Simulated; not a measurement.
# ZnPd3: single points about a listed cell

A set of self-consistent runs on ZnPd3 under swapped elements, distortions that keep the symmetry, other functionals, to map its energy surface near the listed cell.

Method: DFT PBEsol, scalar-relativistic, plane waves, PAW.

**1. Starting point**

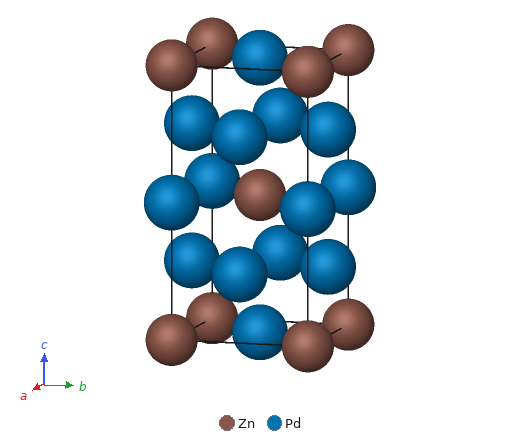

The starting structure, seen slightly off an axis (zinc brown, palladium blue). Atoms on the faces are drawn again on the opposite ones. The cell drawn here is the conventional one.

Structure file:

```xyz
4
Lattice="-1.9538 1.9538 3.8244 1.9538 -1.9538 3.8244 1.9538 1.9538 -3.8244" Properties=species:S:1:pos:R:3 pbc="T T T"
Zn    0.0000    0.0000    0.0000
Pd    0.0000    1.9538    1.9122
Pd    1.9538    0.0000    1.9122
Pd    0.0000    0.0000    3.8244
```

The structure comes from the Materials Project (structure only).

**2. Functional and cell changed: LDA**

Against the listed cell: strain xx, yy, zz, yz, xz, xy = -0.3, -0.3, +5.7, +0.0, +0.0, +0.0 %.

input.yaml reads:

```yaml
crystal:
  lattice:
    - [-1.9486279053, 1.9486279053, 4.0437115027]
    - [1.9486279053, -1.9486279053, 4.0437115027]
    - [1.9486279053, 1.9486279053, -4.0437115027]
  atoms:
    - { symbol: Zn, position: [0.0, 0.0, 0.0] }
    - { symbol: Pd, position: [0.75, 0.25, 0.5] }
    - { symbol: Pd, position: [0.25, 0.75, 0.5] }
    - { symbol: Pd, position: [0.5, 0.5, 0.0] }
basis:
  ecutwfc: 420
kpoints:
  mp_grid: { grid: [16, 16, 16] }
hamiltonian:
  xc: lda
scf:
  occupations: { method: gaussian, width: 0.1 }
output:
  forces: true
  stress: true
  eigenvalues: true
```

Log:

```text
Warning: RAYON_NUM_THREADS=1 ignored (pool sized by the plan → 1); use --threads N
Engine: dft, aarch64-unknown-linux-gnu
Pseudopotentials: kind: paw
Pseudopotential: Zn, paw, valence charge 12, recommended cutoff 420 eV (normal), Zn.paw
Pseudopotential: Pd, paw, valence charge 18, recommended cutoff 420 eV (normal), Pd.paw
Functional definition: SPW92
  exchange = slater_x
  correlation = pw_c
Crystal: 4 atoms, lattice volume = 61.418 Å³
Basis set: ecut = 420 eV, 1201 PW (Γ)
Bands: 40, of which v1, the nominal top of the filled ones, is band 33 counted from 1 (32 counted from 0)
Symmetry: 16 space group operations
Space group: I4/mmm (ITA 139), of the structure as read, at distance tolerance 3.9e-5 Å
k-points: 349 of 4096
Non-local potential: Zn, projectors of the file, l = 0: 2, l = 1: 2, l = 2: 3, l = 3: 1
Non-local potential: Pd, projectors of the file, l = 0: 2, l = 1: 2, l = 2: 2, l = 3: 1
PAW form: soft (Blöchl's): semilocal exchange-correlation on the pseudo side does not see the compensation charge
PAW frozen core: Zn, regenerated for the run's functional, and the local potential with it (the file was generated under x = pbe(κ = 0.804, μ = 0.2195149727645171), c = pbe(β = 0.06672455060314922))
PAW frozen core: Pd, regenerated for the run's functional, and the local potential with it (the file was generated under x = pbe(κ = 0.804, μ = 0.2195149727645171), c = pbe(β = 0.06672455060314922))
PAW one-centre angular grid: Zn, 590 points (default); XC on 64 Gauss nodes
PAW one-centre angular grid: Pd, 590 points (default); XC on 64 Gauss nodes
Initial density: superposition of atomic densities (neutral atoms: chi_scale 0, normalization atom), corrected by the library's trained network
Initial wavefunctions: pseudopotential atomic-orbital guess
Functional: x = slater, c = lda
SCF iter   1: F=—  HF=-23780.984456 eV  |F-HF|=—  |Δ(HF+E_count)|=         —  Δρ=1.53e-2  dr2=1.37e-1  ethr=1.77e-3  ⟨swp⟩=5.6  Hψ=53780  notcnv=0  defer=53
preconditioner: auto → Kerker (q_TF=auto, 2.761 Å⁻¹)  [metal: Δε(μ)=0.005 eV  Ē_g=9.160 eV  σ=0.100 eV  W_gap=0.03  n_scr=22 (ndim 8)  ℏωp=30.7 eV  f_vac=0.000  D(μ)=3.26/eV (n_scr^D=30)]
SCF iter   2: F=—  HF=-23780.960037 eV  |F-HF|=—  |Δ(HF+E_count)|=   2.44e-2  Δρ=6.34e-3  dr2=2.60e-2  ethr=2.07e-4  ⟨swp⟩=1.1  Hψ=16771  notcnv=0  defer=59
SCF iter   3: F=—  HF=-23780.954412 eV  |F-HF|=—  |Δ(HF+E_count)|=   5.63e-3  Δρ=1.57e-3  dr2=1.12e-3  ethr=3.94e-5  ⟨swp⟩=2.2  Hψ=17497  notcnv=0  defer=59
SCF iter   4: F=—  HF=-23780.954032 eV  |F-HF|=—  |Δ(HF+E_count)|=   3.79e-4  Δρ=6.27e-4  dr2=3.97e-4  ethr=1.70e-6  ⟨swp⟩=2.0  Hψ=16882  notcnv=0  defer=59
SCF iter   5: F=—  HF=-23780.953911 eV  |F-HF|=—  |Δ(HF+E_count)|=   1.21e-4  Δρ=2.23e-4  dr2=4.14e-5  ethr=6.02e-7  ⟨swp⟩=2.0  Hψ=17922  notcnv=0  defer=59
SCF iter   6: F=—  HF=-23780.953894 eV  |F-HF|=—  |Δ(HF+E_count)|=   1.67e-5  Δρ=5.33e-5  dr2=1.32e-6  ethr=6.27e-8  ⟨swp⟩=2.0  Hψ=19529  notcnv=0  defer=59
SCF iter   7: F=—  HF=-23780.953894 eV  |F-HF|=—  |Δ(HF+E_count)|=   1.98e-7  Δρ=9.98e-6  dr2=1.08e-7  ethr=2.00e-9  ⟨swp⟩=2.1  Hψ=20796  notcnv=0  defer=59
SCF iter   8: F=-23780.953894 eV  HF=-23780.953894 eV  |F-HF|=3.84e-9  |Δ(HF+E_count)|=   2.71e-8  Δρ=3.08e-6  dr2=7.02e-9  ethr=1.52e-10  ⟨swp⟩=7.8  Hψ=49906  notcnv=0
SCF 1 converged in 8 iterations: F = -23780.953894 eV  dr2 = 7.02e-9
SCF converged after 8 iterations
Free energy (F): -23780.953894 eV
Harris-Foulkes:  -23780.953894 eV  (|F-HF|=3.84e-9)
Internal energy: -23780.938988 eV  (E = F + TS)
E sigma→0 (E₀):  -23780.946441 eV
Entropy (-TS):   -0.014905 eV (-3.726 meV/atom)
Fermi energy:    16.286586 eV
--- Per-component energies (eV) ---
  E_band       = -467.402342
  E_kinetic    = 1670.173847
  E_local      = -7165.897399  (includes V_loc(G=0)·N_el)
  E_nonlocal   = 1285.201231
  E_hartree    = 2911.215335
  E_xc         = -636.850163
  E_vxc        = -685.330200  (∫ρ·V_xc dr)
  E_paw        = -12624.815705  (= ΣΔE_a)
  E_vpaw       = -1393.979046  (= ΣTr[D̂ρ^β])
  E_aug_tail   = 0.000264  (compensation charges beyond the density's cutoff)
  E_ewald      = -9223.565742
  E_core_change = 3.599343  (= ΣΔE_core)
  E_smearing   = -0.014905  (= −TS)
  E_closure    = 0.000000  (closes the sum)
  Σ components = -23780.953894   (vs F -23780.953894, Δ=0.00e0)
--- Forces (eV/Å), atoms counted from 1 ---
  atom   1  Zn     0.00000000     0.00000000     0.00000000
  atom   2  Pd    -0.00000000     0.00000000     0.00000000
  atom   3  Pd    -0.00000000     0.00000000     0.00000000
  atom   4  Pd     0.00000000     0.00000000    -0.00000000
  max |Σ_I F_I| component: 1.73e-17 eV/Å
--- Stress (GPa, compression-positive) ---
      -15.248341       0.000000      -0.000000
        0.000000     -15.248341       0.000000
        0.000000      -0.000000     -18.174411
  P = ⅓ Tr σ = -16.2237 GPa (-162.237 kbar)
--- Band table (eV; the first three rows and the last of 349) ---
  k-point 0: bands = ["-67.5061", "-67.4574", "-67.4312", "-33.3546", "-33.3523", "-33.3523", "-33.3206", "-33.3206", "-33.1925", "-33.1460", "-33.1460", "-33.1177", "8.4614", "9.5069", "9.5160", "9.5561", "9.6880", "9.6880", "11.9890", "12.0546", "12.2714", "12.9280", "12.9280", "13.4744", "13.4744", "13.7018", "14.7400", "14.9611", "15.0555", "15.6921", "15.6921", "15.8520", "16.7191", "17.9845", "22.3623", "22.6927", "22.6927", "23.7576", "23.7576", "24.4530"]
  k-point 1: bands = ["-67.5057", "-67.4571", "-67.4319", "-33.3663", "-33.3443", "-33.3395", "-33.3228", "-33.3208", "-33.1912", "-33.1543", "-33.1453", "-33.1188", "8.5498", "9.5177", "9.5317", "9.5688", "9.6823", "9.6905", "12.0483", "12.0818", "12.2987", "12.8607", "12.9786", "13.4518", "13.4685", "13.7038", "14.7339", "14.9730", "15.0424", "15.4292", "15.6567", "15.7947", "16.6137", "18.3396", "21.6486", "22.2895", "23.2533", "23.4493", "23.5064", "24.6215"]
  k-point 2: bands = ["-67.5044", "-67.4564", "-67.4339", "-33.3786", "-33.3290", "-33.3240", "-33.3216", "-33.3214", "-33.1874", "-33.1778", "-33.1434", "-33.1223", "8.8075", "9.5390", "9.5815", "9.6040", "9.6654", "9.6963", "12.1070", "12.2224", "12.3849", "12.7295", "13.1277", "13.3845", "13.4562", "13.7144", "14.7207", "14.9010", "14.9877", "15.0071", "15.5134", "15.6359", "16.3981", "19.1459", "21.0253", "21.4231", "22.2387", "22.9559", "24.0265", "25.4773"]
  k-point 348: bands = ["-67.4959", "-67.4676", "-67.4313", "-33.3999", "-33.3999", "-33.2617", "-33.2617", "-33.2405", "-33.2350", "-33.1908", "-33.1569", "-33.1569", "9.3976", "9.4801", "9.5509", "9.5509", "9.5829", "10.2564", "11.0868", "11.9904", "12.3390", "12.5061", "12.5061", "12.8609", "14.1751", "14.4885", "14.8986", "14.8986", "15.2512", "15.7938", "15.9677", "15.9677", "16.1466", "16.7179", "18.5811", "18.5811", "23.9049", "25.3726", "26.4024", "27.6058"]
```

It took 44 s on 1 thread of an Arm CPU, shared host; peak memory 0.76 GiB.

**3. A distortion that keeps the symmetry**

Against the listed cell: strain xx, yy, zz, yz, xz, xy = +3.9, +3.9, -2.1, +0.0, +0.0, +0.0 %.

Edit input.yaml of step 2 so:

```diff
@@ -2,5 +2,5 @@
   lattice:
-    - [-1.9486279053, 1.9486279053, 4.0437115027]
-    - [1.9486279053, -1.9486279053, 4.0437115027]
-    - [1.9486279053, 1.9486279053, -4.0437115027]
+    - [-2.0290668838, 2.0290668838, 3.7422325292]
+    - [2.0290668838, -2.0290668838, 3.7422325292]
+    - [2.0290668838, 2.0290668838, -3.7422325292]
   atoms:
@@ -15,3 +15,3 @@
 hamiltonian:
-  xc: lda
+  xc: pbesol
 scf:
```

Log:

```text
Warning: RAYON_NUM_THREADS=1 ignored (pool sized by the plan → 1); use --threads N
[... 4 set-up lines as earlier in the session ...]
Functional definition: PBEsol
  exchange = pbesol_x
  correlation = pbesol_c
Crystal: 4 atoms, lattice volume = 61.629 Å³
Basis set: ecut = 420 eV, 1217 PW (Γ), exchange–correlation on 64×64×64 points (8 copies of the dense FFT grid, shifted against one another)
Bands: 40, of which v1, the nominal top of the filled ones, is band 33 counted from 1 (32 counted from 0)
[... 2 set-up lines as earlier in the session ...]
k-points: 349 of 4096
[... 9 set-up lines as earlier in the session ...]
Functional: x = pbesol(κ = 0.804, μ = 0.12345679012345678), c = pbesol(β = 0.046)
SCF iter   1: F=—  HF=-24001.982960 eV  |F-HF|=—  |Δ(HF+E_count)|=         —  Δρ=1.35e-2  dr2=1.14e-1  ethr=1.77e-3  ⟨swp⟩=5.6  Hψ=53542  notcnv=0  defer=41
preconditioner: auto → Kerker (q_TF=auto, 2.760 Å⁻¹)  [metal: Δε(μ)=0.000 eV  Ē_g=9.146 eV  σ=0.100 eV  W_gap=0.00  n_scr=22 (ndim 8)  ℏωp=30.7 eV  f_vac=0.000  D(μ)=3.84/eV (n_scr^D=36)]
SCF iter   2: F=—  HF=-24001.963558 eV  |F-HF|=—  |Δ(HF+E_count)|=   1.94e-2  Δρ=5.58e-3  dr2=2.18e-2  ethr=1.72e-4  ⟨swp⟩=1.0  Hψ=16753  notcnv=0  defer=56
SCF iter   3: F=—  HF=-24001.959215 eV  |F-HF|=—  |Δ(HF+E_count)|=   4.34e-3  Δρ=1.28e-3  dr2=9.63e-4  ethr=3.31e-5  ⟨swp⟩=2.2  Hψ=17057  notcnv=0  defer=56
SCF iter   4: F=—  HF=-24001.959002 eV  |F-HF|=—  |Δ(HF+E_count)|=   2.13e-4  Δρ=6.18e-4  dr2=3.08e-4  ethr=1.46e-6  ⟨swp⟩=2.0  Hψ=16954  notcnv=0  defer=56
SCF iter   5: F=—  HF=-24001.958902 eV  |F-HF|=—  |Δ(HF+E_count)|=   9.99e-5  Δρ=2.02e-4  dr2=2.82e-5  ethr=4.66e-7  ⟨swp⟩=2.0  Hψ=17732  notcnv=0  defer=56
SCF iter   6: F=—  HF=-24001.958896 eV  |F-HF|=—  |Δ(HF+E_count)|=   6.36e-6  Δρ=4.56e-5  dr2=8.79e-7  ethr=4.27e-8  ⟨swp⟩=2.0  Hψ=19206  notcnv=0  defer=56
SCF iter   7: F=-24001.958896 eV  HF=-24001.958896 eV  |F-HF|=4.98e-8  |Δ(HF+E_count)|=   1.20e-7  Δρ=8.94e-6  dr2=6.51e-8  ethr=1.52e-10  ⟨swp⟩=7.9  Hψ=60513  notcnv=0
SCF 1 converged in 7 iterations: F = -24001.958896 eV  dr2 = 6.51e-8
SCF converged after 7 iterations
Free energy (F): -24001.958896 eV
Harris-Foulkes:  -24001.958896 eV  (|F-HF|=4.98e-8)
Internal energy: -24001.941720 eV  (E = F + TS)
E sigma→0 (E₀):  -24001.950308 eV
Entropy (-TS):   -0.017176 eV (-4.294 meV/atom)
Fermi energy:    16.329744 eV
--- Per-component energies (eV) ---
  E_band       = -458.591910
  E_kinetic    = 1669.917850
  E_local      = -7167.185268  (includes V_loc(G=0)·N_el)
  E_nonlocal   = 1272.957551
  E_hartree    = 2917.489004
  E_xc         = -637.150351
  E_vxc        = -683.916157  (∫ρ·V_xc dr)
  E_paw        = -12845.681140  (= ΣΔE_a)
  E_vpaw       = -1385.332645  (= ΣTr[D̂ρ^β])
  E_aug_tail   = 0.000265  (compensation charges beyond the density's cutoff)
  E_ewald      = -9213.994559
  E_core_change = 1.704927  (= ΣΔE_core)
  E_smearing   = -0.017176  (= −TS)
  E_closure    = 0.000000  (closes the sum)
  Σ components = -24001.958896   (vs F -24001.958896, Δ=0.00e0)
--- Forces (eV/Å), atoms counted from 1 ---
  atom   1  Zn    -0.00000000     0.00000000    -0.00000000
  atom   2  Pd     0.00000000     0.00000000     0.00000000
  atom   3  Pd     0.00000000    -0.00000000     0.00000000
  atom   4  Pd    -0.00000000     0.00000000     0.00000000
  max |Σ_I F_I| component: 6.94e-18 eV/Å
--- Stress (GPa, compression-positive) ---
      -11.953234      -0.000000       0.000000
       -0.000000     -11.953234       0.000000
        0.000000       0.000000     -10.573595
  P = ⅓ Tr σ = -11.4934 GPa (-114.934 kbar)
--- Band table (eV; the first three rows and the last of 349) ---
  k-point 0: bands = ["-67.4553", "-67.4020", "-67.3985", "-33.2863", "-33.2354", "-33.2354", "-33.2324", "-33.2324", "-33.1461", "-33.0784", "-33.0784", "-33.0421", "8.6455", "9.7649", "9.8048", "9.8652", "9.9248", "9.9248", "12.3249", "12.3405", "12.5711", "12.9553", "12.9553", "13.4131", "13.4131", "13.7529", "15.0337", "15.2776", "15.4726", "15.7522", "15.7858", "15.7858", "16.4391", "19.5622", "22.1071", "23.0509", "23.0509", "23.7595", "23.7595", "25.0042"]
  k-point 1: bands = ["-67.4547", "-67.4022", "-67.3989", "-33.2882", "-33.2390", "-33.2355", "-33.2297", "-33.2271", "-33.1433", "-33.0838", "-33.0776", "-33.0429", "8.7270", "9.7778", "9.8159", "9.8734", "9.9201", "9.9267", "12.3659", "12.3735", "12.5476", "12.9306", "12.9993", "13.3990", "13.4193", "13.7596", "15.0404", "15.2598", "15.4637", "15.6201", "15.6977", "15.7181", "16.3929", "19.8187", "21.6938", "22.5792", "23.2219", "23.4264", "23.6813", "25.3936"]
  k-point 2: bands = ["-67.4531", "-67.4027", "-67.4000", "-33.2933", "-33.2484", "-33.2359", "-33.2225", "-33.2123", "-33.1363", "-33.0990", "-33.0754", "-33.0452", "8.9662", "9.8082", "9.8499", "9.8962", "9.9058", "9.9317", "12.3643", "12.4959", "12.5124", "12.9363", "13.1255", "13.3529", "13.4453", "13.7865", "15.0608", "15.1880", "15.2276", "15.4370", "15.5251", "15.5473", "16.3048", "20.4841", "21.2044", "21.6574", "22.1998", "22.9247", "24.7126", "25.7089"]
  k-point 348: bands = ["-67.4380", "-67.4192", "-67.3986", "-33.3092", "-33.3092", "-33.1728", "-33.1627", "-33.1408", "-33.1306", "-33.1306", "-33.1060", "-33.1060", "9.6685", "9.7709", "9.8011", "9.8011", "9.9155", "10.5908", "11.4661", "12.4888", "12.6466", "12.6466", "12.7696", "12.8232", "14.5481", "14.7456", "14.7456", "14.9430", "15.5605", "15.5978", "16.1672", "16.2446", "16.2446", "16.4346", "18.0628", "18.0628", "23.3274", "24.4753", "27.3424", "28.3258"]
```

Wall time 41 s (1 thread of an Arm CPU, shared host); peak memory 0.77 GiB.

**4. One element swapped, cell strained: Pd → Rh, first probe**

Against the listed cell: Rh takes all sites of Pd, and lengths are scaled by 1.010 as a first guess of the size; strain xx, yy, zz, yz, xz, xy = +4.9, +4.9, +3.4, +0.0, +0.0, +0.0 %.

input.yaml reads:

```yaml
crystal:
  lattice:
    - [-2.0704711052, 2.0704711052, 3.9948013377]
    - [2.0704711052, -2.0704711052, 3.9948013377]
    - [2.0704711052, 2.0704711052, -3.9948013377]
  atoms:
    - { symbol: Zn, position: [0.0, 0.0, 0.0] }
    - { symbol: Rh, position: [0.75, 0.25, 0.5] }
    - { symbol: Rh, position: [0.25, 0.75, 0.5] }
    - { symbol: Rh, position: [0.5, 0.5, 0.0] }
basis:
  ecutwfc: 420
kpoints:
  mp_grid: { grid: [6, 6, 6] }
hamiltonian:
  xc: pbesol
scf:
  occupations: { method: gaussian, width: 0.1 }
output:
  forces: true
  stress: true
  eigenvalues: true
```

Log:

```text
[... 32 lines left out ...]
SCF 1 converged in 7 iterations: F = -22295.874492 eV  dr2 = 8.04e-8
SCF converged after 7 iterations
Free energy (F): -22295.874492 eV
Harris-Foulkes:  -22295.874492 eV  (|F-HF|=3.07e-8)
Internal energy: -22295.855273 eV  (E = F + TS)
E sigma→0 (E₀):  -22295.864882 eV
Entropy (-TS):   -0.019218 eV (-4.805 meV/atom)
Fermi energy:    14.407383 eV
--- Per-component energies (eV) ---
  E_band       = -507.269361
  E_kinetic    = 1834.662817
  E_local      = -7232.504969  (includes V_loc(G=0)·N_el)
  E_nonlocal   = 1688.643273
  E_hartree    = 2644.666112
  E_xc         = -788.081085
  E_vxc        = -873.777382  (∫ρ·V_xc dr)
  E_paw        = -12363.850272  (= ΣΔE_a)
  E_vpaw       = -1213.625883  (= ΣTr[D̂ρ^β])
  E_aug_tail   = 0.002129  (compensation charges beyond the density's cutoff)
  E_ewald      = -8081.019233
  E_core_change = 1.625954  (= ΣΔE_core)
  E_smearing   = -0.019218  (= −TS)
  E_closure    = -0.000000  (closes the sum)
  Σ components = -22295.874492   (vs F -22295.874492, Δ=0.00e0)
--- Forces (eV/Å), atoms counted from 1 ---
  atom   1  Zn     0.00000000     0.00000000     0.00000000
  atom   2  Rh     0.00000000     0.00000000     0.00000000
  atom   3  Rh     0.00000000     0.00000000     0.00000000
  atom   4  Rh     0.00000000     0.00000000    -0.00000000
  max |Σ_I F_I| component: 2.52e-29 eV/Å
--- Stress (GPa, compression-positive) ---
      -32.653369      -0.000000       0.000000
       -0.000000     -32.653369       0.000000
        0.000000      -0.000000     -30.125555
  P = ⅓ Tr σ = -31.8108 GPa (-318.108 kbar)
--- Band table (eV; the first three rows and the last of 30) ---
  k-point 0: bands = ["-63.5853", "-63.4263", "-63.4052", "-31.5186", "-31.4876", "-31.4876", "-31.3898", "-31.3898", "-31.2914", "-31.2508", "-31.2368", "-31.2368", "7.3264", "8.0888", "8.1111", "8.1361", "8.1872", "8.1872", "10.9177", "11.0107", "11.2091", "11.7039", "11.7039", "12.1211", "12.1211", "12.3850", "13.5869", "13.9102", "13.9870", "14.4135", "14.4135", "14.5159", "15.2395", "17.0222", "19.7585", "20.8427", "20.8427", "21.5802"]
  k-point 1: bands = ["-63.5845", "-63.4240", "-63.4081", "-31.5212", "-31.4981", "-31.4871", "-31.3818", "-31.3512", "-31.2840", "-31.2780", "-31.2566", "-31.2345", "7.8574", "8.1308", "8.1611", "8.1730", "8.1820", "8.1955", "10.9132", "11.2230", "11.3484", "11.6290", "11.9748", "12.0051", "12.1534", "12.4422", "13.4364", "13.6381", "13.7241", "13.9752", "14.0555", "14.1752", "14.9584", "18.5978", "18.7253", "19.0242", "19.5202", "20.5836"]
  k-point 2: bands = ["-63.5830", "-63.4195", "-63.4141", "-31.5293", "-31.5176", "-31.4839", "-31.3617", "-31.3546", "-31.2765", "-31.2735", "-31.2676", "-31.2328", "8.0906", "8.1258", "8.1966", "8.2200", "8.2598", "9.1823", "10.3660", "11.4391", "11.6902", "11.8382", "11.9271", "12.3363", "12.4366", "12.8249", "12.9464", "13.0782", "13.5809", "13.6727", "13.9032", "14.1892", "14.8383", "16.6036", "16.8703", "18.0469", "19.2897", "20.1417"]
  k-point 29: bands = ["-63.5823", "-63.4292", "-63.4052", "-31.5207", "-31.5207", "-31.4525", "-31.3458", "-31.3458", "-31.3219", "-31.2881", "-31.2474", "-31.2474", "8.0122", "8.0815", "8.1044", "8.1044", "8.1689", "9.1428", "9.9748", "10.9111", "11.2724", "11.2724", "11.4103", "11.4583", "13.1734", "13.3091", "13.5459", "13.5459", "14.1047", "14.4233", "14.7910", "14.7910", "14.8636", "15.2367", "16.4031", "16.4031", "21.2216", "22.6546"]
```

Wall time 4.8 s (1 thread of an Arm CPU, shared host); peak memory 0.37 GiB.

(Continued in part 2 of 2.)
